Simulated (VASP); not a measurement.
# TaC: crystal structure

Tantalcarbide (TaC), cubic, space group Fm3̄m (No. 225), a = 4.442 Å. Cell and atoms were relaxed with PBEsol in VASP.

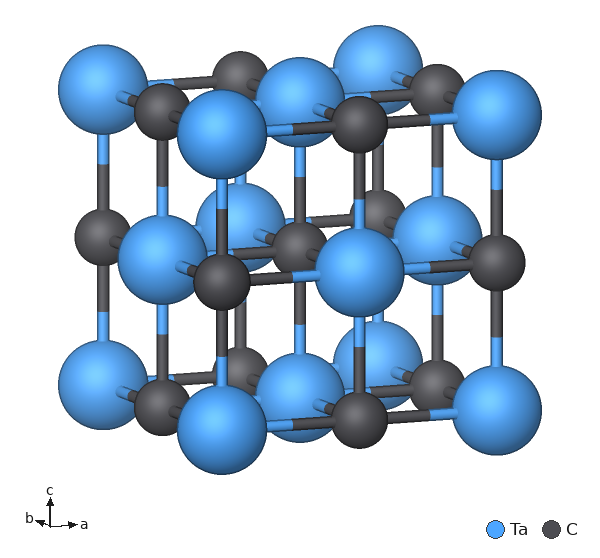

The picture shows more atoms than one cell owns: a corner is shared by eight cells, an edge by four and a face by two. That gives:

| element | place | drawn | share of each | atoms |
| --- | --- | --- | --- | --- |
| Ta | at a corner | 8 | 1/8 | 1 |
| Ta | on a face | 6 | 1/2 | 3 |
| C | on an edge | 12 | 1/4 | 3 |
| C | inside | 1 | 1 | 1 |

So the cell holds 4 Ta and 4 C, which is four formula units of TaC.

Its volume is 87.67 Å³ and the atoms in it weigh 771.84 u, so the density is 771.84 × 1.6605 / 87.67 = 14.62 g/cm³.

Run time: 25 s on 2 MPI ranks of AMD EPYC 7R43 (Zen 3), shared host (VASP, cell relaxation, PBEsol, TaC, 2 atoms, k-mesh 10×10×10, cutoff 680 eV).
